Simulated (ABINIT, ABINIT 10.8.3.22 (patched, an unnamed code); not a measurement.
## How the form of the self-energy moves the gap of RbCaH3 (Pm-3m)

Wanted: the gap of RbCaH3 (Pm-3m) under several approximations, with cost.

Program: ABINIT 10.8.3.22 (patched build). Level of theory: LDA and many-body steps on it, plane waves. Results are calculated unless marked as measured.

## Step 1: Starting point

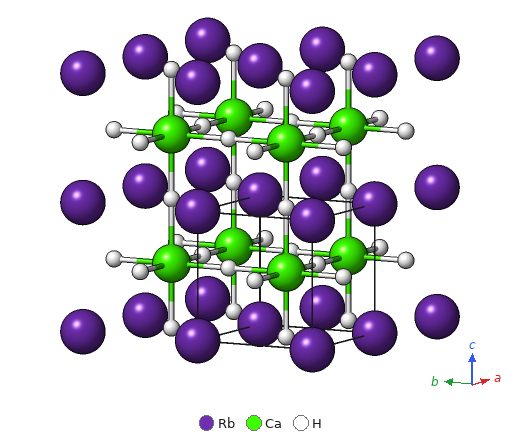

The cell as given, from a free direction (rubidium purple, calcium green, hydrogen white). 2×2×2 cells are drawn. Some periodic images of atoms are drawn too.

The cell and positions come from the Crystallography Open Database and are kept as given unless a step says otherwise.

## Step 2: Empty states on the mesh, 2×2×2 mesh, 179 bands

This step: ABINIT 10.8.3.22 (patched build); DFT, LDA, plane waves, norm-conserving pseudopotentials.

The sums over transitions need many empty states on a uniform mesh; this step solves for them.

run.abi

```
acell 3*1.0 Angstrom
rprim 
  4.547000000000 0.000000000000 0.000000000000
  0.000000000000 4.547000000000 0.000000000000
  0.000000000000 0.000000000000 4.547000000000
ntypat 3
znucl 37 20 1
natom 5
typat 1 2 3 3 3
xred 
  0.000000000000 0.000000000000 0.000000000000
  0.500000000000 0.500000000000 0.500000000000
  0.000000000000 0.500000000000 0.500000000000
  0.500000000000 0.000000000000 0.500000000000
  0.500000000000 0.500000000000 0.000000000000
pp_dirpath "pseudos"
pseudos "Rb.upf, Ca.upf, H.upf"
ecut 31
ngkpt 2 2 2
nshiftk 1
shiftk 0 0 0
kptopt 1
chksymbreak 0
iscf -2
irdden 1
istwfk *1
nband 179
nbdbuf 16
tolwfr 1e-09
nstep 60
prtvol 0
indata_prefix "in"
outdata_prefix "out"
tmpdata_prefix "tmp"
```

Started as:

```bash
$ abinit run.abi > log
```

Numbers of over 12 decimals in the logs are rounded to 6 here.

Output:

```text
.Version 10.8.3.22 of ABINIT. v10.8.2 released Aug 2026.

 Symmetries : space group Pm -3 m (#221); Bravais cP (primitive cubic)
[... echo of the input left out ...]
== DATASET  1 ==================================================================
-   mpi_nproc: 1, omp_nthreads: -1 (-1 if OMP is not activated)

--- !DatasetInfo
iteration_state: {dtset: 1, }
dimensions: {natom: 5, nkpt: 4, mband: 179, nsppol: 1, nspinor: 1, nspden: 1, mpw: 5248, }
cutoff_energies: {ecut:  31.0, pawecutdg:  -1.0, }
[...]
2.65098    2.65098    2.65129    2.65129    2.65129    2.67827    2.67827    2.67827
   2.73937    2.75375    2.75375    2.75376    2.77345    2.78338    2.78338    2.78351
   2.79191    2.79195    2.83092
 prteigrs : prtvol=0 or 1, do not print more k-points.

== END DATASET(S) ==============================================================
================================================================================

 -outvars: echo values of variables after computation  --------
            nband         179
             nkpt           4
          spgroup         221
 [... the other variables as echoed above ...]

 Calculation completed.
```

Elapsed: 1.9 min, on 1 MPI rank of Arm Neoverse V2, shared host; peak memory 0.14 GiB.

This step gave:

```yaml
gap: 2.932 eV
k_of_the_valence_top: 0.5, 0.5, 0
k_of_the_conduction_bottom: 0.5, 0.5, 0
least_direct_gap: 2.932 eV
k_points_computed: 4
lowest_point_of_the_top_converged_band_above_the_valence_top: 72.3230 eV
```

On this mesh the gap is 2.932 eV.

The density comes from a self-consistent run that is not shown.

## Step 3: Screening, 2×2×2 mesh, 73 bands, screening to 114.3 eV

The RPA dielectric matrix is built and inverted for each q.

This step: RPA screening on LDA, plane waves, norm-conserving pseudopotentials.

run.abi: that of step 2 with these lines changed.

```diff
@@ -23,10 +23,11 @@
 chksymbreak 0
-iscf -2
-irdden 1
 istwfk *1
-nband 179
-nbdbuf 16
-tolwfr 1e-09
-nstep 60
-prtvol 0
+occopt 1
+irdwfk 1
+optdriver 3
+nband 73
+ecuteps 4.2
+inclvkb 2
+awtr 1
+symchi 1
 indata_prefix "in"
```

Started as:

```bash
$ abinit run.abi > log
```

Output:

```text
.Version 10.8.3.22 of ABINIT. v10.8.2 released Aug 2026.

 Symmetries : space group Pm -3 m (#221); Bravais cP (primitive cubic)
[... echo of the input left out ...]
== DATASET  1 ==================================================================
-   mpi_nproc: 1, omp_nthreads: -1 (-1 if OMP is not activated)

--- !DatasetInfo
iteration_state: {dtset: 1, }
dimensions: {natom: 5, nkpt: 4, mband: 73, nsppol: 1, nspinor: 1, nspden: 1, mpw: 5248, }
cutoff_energies: {ecut:  31.0, pawecutdg:  -1.0, }
electrons: {nelect:   2.20000000E+01, charge:   0.00000000E+00, occopt:   1.00000000E+00, tsmear:   1.00000000E-02, }

 SCREENING: Calculation of the susceptibility and dielectric matrices

 Based on a program developped by R.W. Godby, V. Olevano, G. Onida, and L. Reining.
 Incorporated in ABINIT by V. Olevano, G.-M. Rignanese, and M. Torrent.
.Using double precision arithmetic ; gwpc =  8

[... cell and pseudopotentials left out ...]
--------------------------------------------------------------------------------

 ==== K-mesh for the wavefunctions ====
 Number of points in the irreducible wedge :     4
[... list of points left out ...]
 Together with 48 symmetry operations and time-reversal symmetry
 yields     8 points in the full Brillouin Zone.

 ==== Q-mesh for the screening function ====
 Number of points in the irreducible wedge :     4
[... list of points left out ...]
 Together with 48 symmetry operations and time-reversal symmetry
 yields     8 points in the full Brillouin Zone.

 setmesh: FFT mesh size selected  =    30x   30x   30
          total number of points  =        27000

 vcoul_init : cutoff-mode = AUXILIARY_FUNCTION
 q-points for optical limit:   1
     1)      0.000010    0.000020    0.000030

- screening: taking advantage of time-reversal symmetry
- Maximum band index for partially occupied states nbvw = 11
- Remaining bands to be divided among processors   nbcw = 62
- Number of bands treated by each node ~62

 Number of electrons calculated from density =   22.0000; Expected =   22.0000
 average of density, n =  0.034678
 r_s =    1.9023
 omega_plasma =   17.9631 [eV]

 calculating chi0 at frequencies [eV] :
  1    0.000000E+00    0.000000E+00
  2    0.000000E+00    1.796310E+01

--------------------------------------------------------------------------------
  q-point number  1        q = ( 0.000000, 0.000000, 0.000000) [r.l.u.]
--------------------------------------------------------------------------------
[... chi0 elements left out ...]
 For q-point:  0.000010 0.000020 0.000030
  dielectric constant =   3.8036
  dielectric constant without local fields =   4.2891

  Average fulfillment of the sum rule on Im[epsilon] for q-point    1 :     64.83  [%]
[... wings left out ...]
  q-point number  2        q = ( 0.500000, 0.000000, 0.000000) [r.l.u.]
--------------------------------------------------------------------------------
[... chi0 elements left out ...]
  Average fulfillment of the sum rule on Im[epsilon] for q-point    2 :     72.84  [%]

 [... 2 further q-points ...]
```

The job ended after 11 s (1 MPI rank; peak memory 0.24 GiB).

Numbers from this step:

* ε∞ with local fields, on this mesh, along the program's q direction: 3.804
* the same without local fields: 4.289
* plasma frequency: 17.96 eV
* plane waves in the screening matrix: 251

Local fields lower ε∞ by 11 %. On a Γ-centred mesh this coarse the value itself is usually too large, while a short band sum pulls it down.

## Step 4: G0W0, Godby-Needs plasmon pole

The self-energy is evaluated for the states that the input lists, and the levels follow from it, in one-shot runs by the linearised quasiparticle equation.

This step: G0W0 on LDA, plane waves, norm-conserving pseudopotentials.

run.abi: that of step 3 with these lines changed.

```diff
@@ -26,8 +26,17 @@
 irdwfk 1
-optdriver 3
+optdriver 4
 nband 73
+gwcalctyp 0
+ecutsigx 31
+symsigma 1
+nkptgw 2
+kptgw 
+  0.5000000000 0.5000000000 0.0000000000
+  0.0000000000 0.0000000000 0.0000000000
+bdgw 
+  10 14
+  10 14
 ecuteps 4.2
-inclvkb 2
-awtr 1
-symchi 1
+irdscr 1
+ppmodel 1
 indata_prefix "in"
```

Started as:

```bash
$ abinit run.abi > log
```

Output:

```text
.Version 10.8.3.22 of ABINIT. v10.8.2 released Aug 2026.

 Symmetries : space group Pm -3 m (#221); Bravais cP (primitive cubic)
[... echo of the input left out ...]
== DATASET  1 ==================================================================
-   mpi_nproc: 1, omp_nthreads: -1 (-1 if OMP is not activated)

--- !DatasetInfo
iteration_state: {dtset: 1, }
dimensions: {natom: 5, nkpt: 4, mband: 73, nsppol: 1, nspinor: 1, nspden: 1, mpw: 5248, }
cutoff_energies: {ecut:  31.0, pawecutdg:  -1.0, }
electrons: {nelect:   2.20000000E+01, charge:   0.00000000E+00, occopt:   1.00000000E+00, tsmear:   1.00000000E-02, }

 SIGMA: Calculation of the GW corrections

 Based on a program developped by R.W. Godby, V. Olevano, G. Onida, and L. Reining.
 Incorporated in ABINIT by V. Olevano, G.-M. Rignanese, and M. Torrent.
.Using double precision arithmetic ; gwpc =  8

[... cell and pseudopotentials left out ...]
--------------------------------------------------------------------------------

 ==== K-mesh for the wavefunctions ====
 Number of points in the irreducible wedge :     4
[... list of points left out ...]
 Together with 48 symmetry operations and time-reversal symmetry
 yields     8 points in the full Brillouin Zone.

 ==== Q-mesh for screening function ====
 Number of points in the irreducible wedge :     4
[... list of points left out ...]
 Together with 48 symmetry operations and time-reversal symmetry
 yields     8 points in the full Brillouin Zone.

 vcoul_init : cutoff-mode = AUXILIARY_FUNCTION
 q-points for optical limit:   1
     1)      0.000010    0.000020    0.000030
 setmesh: FFT mesh size selected  =    45x   45x   45
          total number of points  =        91125

 Number of electrons calculated from density =   22.0000; Expected =   22.0000
 average of density, n =  0.034678
 r_s =    1.9023
 omega_plasma =   17.9631 [eV]

 === KS Band Gaps ===
  >>>> For spin  1
   Minimum direct gap =   2.9320 [eV], located at k-point      :   0.5000  0.5000  0.0000
   Fundamental gap    =   2.9320 [eV], Top of valence bands at :   0.5000  0.5000  0.0000
                                       Bottom of conduction at :   0.5000  0.5000  0.0000
 SIGMA fundamental parameters:
 PLASMON POLE MODEL  1
 number of plane-waves for SigmaX                 5185
 number of plane-waves for SigmaC and W            251
 number of plane-waves for wavefunctions          5185
 number of bands                                    73
 number of independent spin polarizations            1
 number of spinorial components                      1
 number of k-points in IBZ                           4
 number of q-points in IBZ                           4
 number of symmetry operations                      48
 number of k-points in BZ                            8
 number of q-points in BZ                            8
 number of frequencies for dSigma/dE                 9
 frequency step for dSigma/dE [eV]                0.25
 number of omega for Sigma on real axis              0
 max omega for Sigma on real axis  [eV]           0.00
 zcut for avoiding poles [eV]                     0.10

 EPSILON^-1 parameters (SCR file):
 dimension of the eps^-1 matrix on file            251
 dimension of the eps^-1 matrix used               251
 number of plane-waves for wavefunctions          5185
 number of bands                                    73
 number of q-points in IBZ                           4
 number of frequencies                               2
 number of real frequencies                          1
 number of imag frequencies                          1

 matrix elements of self-energy operator (all in [eV])

 Perturbative Calculation

--- !SelfEnergy_ee
iteration_state: {dtset: 1, }
kpoint     : [   0.500,    0.500,    0.000, ]
spin       : 1
KS_gap     :    2.932
QP_gap     :    5.383
Delta_QP_KS:    2.451
data: !SigmaeeData |
     Band     E0 <VxcDFT>   SigX SigC(E0)      Z dSigC/dE  Sig(E)    E-E0       E
       10  -0.178 -10.559 -14.030   2.094   0.778  -0.285 -11.630  -1.071  -1.249
       11  -0.178 -10.559 -14.030   2.094   0.778  -0.285 -11.630  -1.071  -1.249
       12   2.754  -8.603  -3.729  -3.195   0.822  -0.217  -7.223   1.380   4.134
       13   4.654 -11.039  -4.859  -3.623   0.803  -0.246  -8.987   2.051   6.706
       14   4.654 -11.039  -4.859  -3.623   0.803  -0.246  -8.987   2.051   6.706

--- !SelfEnergy_ee
iteration_state: {dtset: 1, }
kpoint     : [   0.000,    0.000,    0.000, ]
spin       : 1
KS_gap     :    6.262
QP_gap     :    9.605
Delta_QP_KS:    3.343
data: !SigmaeeData |
     Band     E0 <VxcDFT>   SigX SigC(E0)      Z dSigC/dE  Sig(E)    E-E0       E
       10  -0.543 -10.628 -13.684   1.987   0.775  -0.290 -11.456  -0.829  -1.372
       11  -0.543 -10.628 -13.684   1.987   0.775  -0.290 -11.456  -0.829  -1.372
       12   5.719 -13.158  -5.920  -4.019   0.781  -0.280 -10.644   2.514   8.233
       13   5.719 -13.158  -5.920  -4.019   0.781  -0.280 -10.644   2.514   8.233
       14   5.719 -13.158  -5.920  -4.019   0.781  -0.280 -10.644   2.514   8.233

== END DATASET(S) ==============================================================
================================================================================

 -outvars: echo values of variables after computation  --------
           etotal      0.0000000000E+00
            nband          73
             nkpt           4
          spgroup         221
 [... the other variables as echoed above ...]

 Calculation completed.
```

Run time: 12 s. Hardware: 1 MPI rank; peak memory 0.25 GiB.

This step gave:

- G0W0 gap on the points computed: 5.383 eV
- starting gap on the mesh: 2.932 eV
- k of the valence top: 0.5, 0.5, 0
- k of the conduction bottom: 0.5, 0.5, 0
- Z at the valence top: 0.778
- Z at the conduction bottom: 0.822
- least direct G0W0 gap on the computed points: 5.383 eV

The gap on the mesh goes from 2.93 eV to 5.38 eV, a correction of +2.45 eV.

## Step 5: G0W0, von der Linden-Horsch plasmon pole

run.abi: that of step 4 with these lines changed.

```diff
@@ -40,3 +40,3 @@
 irdscr 1
-ppmodel 1
+ppmodel 3
 indata_prefix "in"
```

Started as:

```bash
$ abinit run.abi > log
```

Output:

```text
.Version 10.8.3.22 of ABINIT. v10.8.2 released Aug 2026.

 Symmetries : space group Pm -3 m (#221); Bravais cP (primitive cubic)
[... echo of the input left out ...]
== DATASET  1 ==================================================================
-   mpi_nproc: 1, omp_nthreads: -1 (-1 if OMP is not activated)

--- !DatasetInfo
iteration_state: {dtset: 1, }
dimensions: {natom: 5, nkpt: 4, mband: 73, nsppol: 1, nspinor: 1, nspden: 1, mpw: 5248, }
cutoff_energies: {ecut:  31.0, pawecutdg:  -1.0, }
electrons: {nelect:   2.20000000E+01, charge:   0.00000000E+00, occopt:   1.00000000E+00, tsmear:   1.00000000E-02, }

 SIGMA: Calculation of the GW corrections

 Based on a program developped by R.W. Godby, V. Olevano, G. Onida, and L. Reining.
 Incorporated in ABINIT by V. Olevano, G.-M. Rignanese, and M. Torrent.
.Using double precision arithmetic ; gwpc =  8

[... cell and pseudopotentials left out ...]
--------------------------------------------------------------------------------

 ==== K-mesh for the wavefunctions ====
 Number of points in the irreducible wedge :     4
[... list of points left out ...]
 Together with 48 symmetry operations and time-reversal symmetry
 yields     8 points in the full Brillouin Zone.

 ==== Q-mesh for screening function ====
 Number of points in the irreducible wedge :     4
[... list of points left out ...]
 Together with 48 symmetry operations and time-reversal symmetry
 yields     8 points in the full Brillouin Zone.

 vcoul_init : cutoff-mode = AUXILIARY_FUNCTION
 q-points for optical limit:   1
     1)      0.000010    0.000020    0.000030
 setmesh: FFT mesh size selected  =    45x   45x   45
          total number of points  =        91125

 Number of electrons calculated from density =   22.0000; Expected =   22.0000
[...]
number of omega for Sigma on real axis              0
 max omega for Sigma on real axis  [eV]           0.00
 zcut for avoiding poles [eV]                     0.10

 EPSILON^-1 parameters (SCR file):
 dimension of the eps^-1 matrix on file            251
 dimension of the eps^-1 matrix used               251
 number of plane-waves for wavefunctions          5185
 number of bands                                    73
 number of q-points in IBZ                           4
 number of frequencies                               2
 number of real frequencies                          1
 number of imag frequencies                          1

 matrix elements of self-energy operator (all in [eV])

 Perturbative Calculation

--- !SelfEnergy_ee
iteration_state: {dtset: 1, }
kpoint     : [   0.500,    0.500,    0.000, ]
spin       : 1
KS_gap     :    2.932
QP_gap     :    5.618
Delta_QP_KS:    2.686
data: !SigmaeeData |
     Band     E0 <VxcDFT>   SigX SigC(E0)      Z dSigC/dE  Sig(E)    E-E0       E
       10  -0.178 -10.559 -14.030   1.741   0.850  -0.177 -12.028  -1.469  -1.647
       11  -0.178 -10.559 -14.030   1.741   0.850  -0.177 -12.028  -1.469  -1.647
       12   2.754  -8.603  -3.729  -3.485   0.876  -0.142  -7.386   1.217   3.971
[...]
--- !SelfEnergy_ee
iteration_state: {dtset: 1, }
kpoint     : [   0.000,    0.000,    0.000, ]
spin       : 1
KS_gap     :    6.262
QP_gap     :   10.159
Delta_QP_KS:    3.897
data: !SigmaeeData |
     Band     E0 <VxcDFT>   SigX SigC(E0)      Z dSigC/dE  Sig(E)    E-E0       E
[...]
13   5.719 -13.158  -5.920  -4.145   0.857  -0.167 -10.507   2.651   8.370
       14   5.719 -13.158  -5.920  -4.145   0.857  -0.167 -10.507   2.651   8.370

== END DATASET(S) ==============================================================
================================================================================

 -outvars: echo values of variables after computation  --------
           etotal      0.0000000000E+00
            nband          73
             nkpt           4
          spgroup         221
 [... the other variables as echoed above ...]

 Calculation completed.
```

Run time: 5.9 s. Hardware: 1 MPI rank; peak memory 0.24 GiB.

This step gave:

```
G0W0 gap on the points computed              : 5.618 eV
starting gap on the mesh                     : 2.932 eV
k of the valence top                         : 0.5, 0.5, 0
k of the conduction bottom                   : 0.5, 0.5, 0
Z at the valence top                         : 0.85
Z at the conduction bottom                   : 0.876
least direct G0W0 gap on the computed points : 5.618 eV
```

Against G0W0 in ABINIT (2×2×2 mesh, 73 bands, screening to 114.3 eV, Godby-Needs plasmon pole), the gap moves by +0.235 eV.

## Step 6: G0W0, Engel-Farid plasmon pole

run.abi: that of step 5 with these lines changed.

```diff
@@ -40,3 +40,3 @@
 irdscr 1
-ppmodel 3
+ppmodel 4
 indata_prefix "in"
```

Started as:

```bash
$ abinit run.abi > log
```

Output:

```text
.Version 10.8.3.22 of ABINIT. v10.8.2 released Aug 2026.

 Symmetries : space group Pm -3 m (#221); Bravais cP (primitive cubic)
[... echo of the input left out ...]
== DATASET  1 ==================================================================
-   mpi_nproc: 1, omp_nthreads: -1 (-1 if OMP is not activated)

--- !DatasetInfo
iteration_state: {dtset: 1, }
dimensions: {natom: 5, nkpt: 4, mband: 73, nsppol: 1, nspinor: 1, nspden: 1, mpw: 5248, }
cutoff_energies: {ecut:  31.0, pawecutdg:  -1.0, }
[...]
Band     E0 <VxcDFT>   SigX SigC(E0)      Z dSigC/dE  Sig(E)    E-E0       E
[...]
13   5.719 -13.158  -5.920  -4.019   0.801  -0.249 -10.580   2.578   8.297
       14   5.719 -13.158  -5.920  -4.019   0.801  -0.249 -10.580   2.578   8.297

== END DATASET(S) ==============================================================
================================================================================

 -outvars: echo values of variables after computation  --------
           etotal      0.0000000000E+00
            nband          73
             nkpt           4
          spgroup         221
 [... the other variables as echoed above ...]

 Calculation completed.
```

Elapsed: 5.8 s, on 1 MPI rank; peak memory 0.24 GiB.

This step gave:

```yaml
g0w0_gap_on_the_points_computed: 5.426 eV
starting_gap_on_the_mesh: 2.932 eV
k_of_the_valence_top: 0.5, 0.5, 0
k_of_the_conduction_bottom: 0.5, 0.5, 0
least_direct_g0w0_gap_on_the_computed_points: 5.426 eV
```

Against G0W0 in ABINIT (2×2×2 mesh, 73 bands, screening to 114.3 eV, Godby-Needs plasmon pole), the gap moves by +0.043 eV.

(Part 1 of 2 ends here.)

[Paths, hosts, dates, memory and timing lines, banners, echoed tables and standing remarks are left out of the program output.]

[Logs are printed without paths, hosts, clocks, repeated set-up lines and the standing remarks that a program may print on its own settings, such as how far it seeks lower states.]

[Runs of the session that timed out or met a known fault of the program may be left out.]

[Hosts, paths, dates, database ids (printed as entryN), source tags and the programs' standing remarks are cut or masked in the printed files.]

[G0W0 gaps are taken among the corrected bands and points alone; a level outside them can change the order at an edge.]

[Where the unnamed code stands beside ABINIT at settings called matched, ABINIT's density can come from a denser mesh and the files from another edition; pairs whose starting gaps differed by over 0.03 eV were left out, so agreement reads better than it is.]
